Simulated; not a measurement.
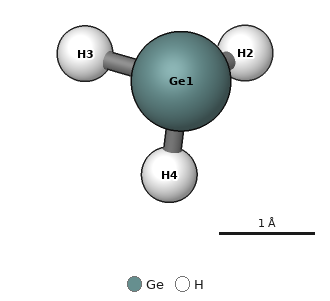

Figure 1. The structure (ball-and-stick view, seen at a tilt; atoms are numbered from 1 in the order of the input). Sticks mark near contacts. Bond lengths as drawn: Ge–H 1.06 to 1.19 Å.

# Run report: GeH$_{3}$, single-point calculation

System: GeH$_{3}$, multiplicity 2.
Method: UKS rPW86-PBE-d4/def2-TZVPP.

Some settings of this run were made unusual or wrong on purpose. The geometry comes from this level: r2SCAN-D4/def2-TZVPD. Figures and captions count atoms from 1; the log counts them from 0 in places.

The input
```yaml
crystal:
  periodic: [false, false, false]
  atoms:
    - {symbol: Ge, position_ang: [0.037407, -0.038398, 0.422704]}
    - {symbol: H, position_ang: [0.940011, -0.066930, -0.144720]}
    - {symbol: H, position_ang: [-0.509751, 0.815873, -0.202111]}
    - {symbol: H, position_ang: [-0.463247, -0.746468, -0.183216]}
basis:
  gaussian: {orbitals: def2-TZVPP}
magnetization: {spin_polarized: true, initial_magnetization: 1}
hamiltonian: {xc: {name: rPW86-PBE}, dispersion: d4}
scf: {omitted_lower_state_checks: [starts]}
output: {forces: true}
```

Machine: 4 threads of Arm Neoverse V1, 23 GiB of memory available, shared host.

Run as:
```bash
dft run in.yaml --threads 4 --pin off --events-out ev --progress --plain --max-ram 3916MiB
```

Log
```
Functional definition: rPW86-PBE
  name "rPW86-PBE"
  cite "Murray, Lee & Langreth, J. Chem. Theory Comput. 5, 2754 (2009) doi:10.1021/ct900365q"
  cite "Perdew, Burke & Ernzerhof, Phys. Rev. Lett. 77, 3865 (1996) doi:10.1103/PhysRevLett.77.3865"
  parent pbe
  exchange = rpw86_x
  correlation = pbe_c
these checks for a lower state are left out or cut short: starts
535 factors; their error is unknown
mean field evaluation 1: about -56573.7433 eV, gradient 2.5e1 eV
mean field evaluation 2: about -56574.0879 eV, gradient 2.3e1 eV
mean field evaluation 4: about -56576.6487 eV, gradient 3.9e-1 eV
mean field evaluation 8: about -56576.6381 eV, gradient 1.1e-2 eV
mean field -56576.63807390 eV, -2079.1531001932 hartree, gradient 7.5e-5 eV, S^2 0.751483; 0 other end points of the search recorded, 0 dependent functions left out
the calculation of the forces begins
reference -56576.63815051 eV, -2079.1531030086 hartree; 18, 17 occupied and 72, 73 virtual orbitals, 535 factors
Total energy: -56576.67660723 eV, -2079.1545162668 hartree
Atom 0 at     0.037407    -0.038398     0.422704 Å, force    -2.987969     8.610389    30.893962 eV/Å
Atom 1 at     0.940011    -0.066930    -0.144720 Å, force    22.503186    -0.478177   -11.796700 eV/Å
Atom 2 at    -0.509751     0.815873    -0.202111 Å, force    -6.429048    10.926067    -5.675090 eV/Å
Atom 3 at    -0.463247    -0.746468    -0.183216 Å, force   -13.086169   -19.058278   -13.422172 eV/Å
Dipole moment:     0.020614    -0.026467     0.045007 e Å
Checks for a lower state left out: starts
```

What the run reported

```tsv
quantity	value
outcome	converged
total energy	−56576.6766 eV
mean-field energy	−56576.6382 eV
dispersion energy	−0.0385 eV
⟨S²⟩	0.751
SCF solution under orbital rotations	stable
largest force (length of the vector)	32.210 eV/Å
dipole moment	0.27 D
wall time	1.3 s (CPU time 4.8 s)
peak memory	0.22 GiB
```

The input was spoiled on purpose: squeeze. The run converged all the same; its numbers are those of the faulty input and shouldn't be used.
